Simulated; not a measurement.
# Atoms in Al₂Te₅

Al₂Te₅, monoclinic, space group C2/m (No. 12), with a = 14.982 Å, b = 4.197 Å, c = 10.608 Å and β = 129.4°. Cell and atoms were relaxed with PBE.

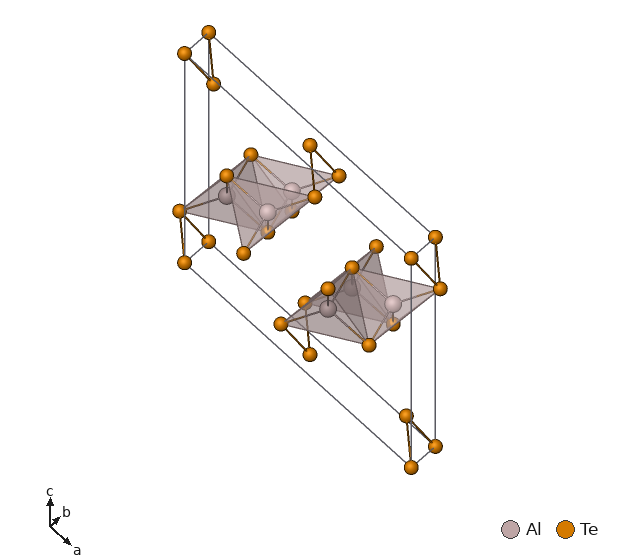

The Al atoms sit inside the shaded polyhedra. Thin lines mark the conventional cell. Atoms beyond the cell are drawn where they complete the neighbours of those inside.

Each Al has four Te neighbours, 2.59–2.71 Å away, at the corners of a distorted tetrahedron. The AlTe₄ tetrahedra share edges and corners with one another. The bonds drawn link the atoms into layers; none run from one layer to the next.

With 2 formula units in a cell of 515.4 Å³ the density is 4.46 g/cm³. The structure is taken as given: this run doesn't tell whether it is the form that the compound takes at room conditions.

Cost of the run (cell relaxation, PBE, Al2Te5, 7 atoms, k-mesh 7×7×4, cutoff 420 eV): 4.8 min of wall time on 1 thread of Intel Xeon Platinum 8259CL at 2.50GHz (Skylake/Cascade Lake), shared host.
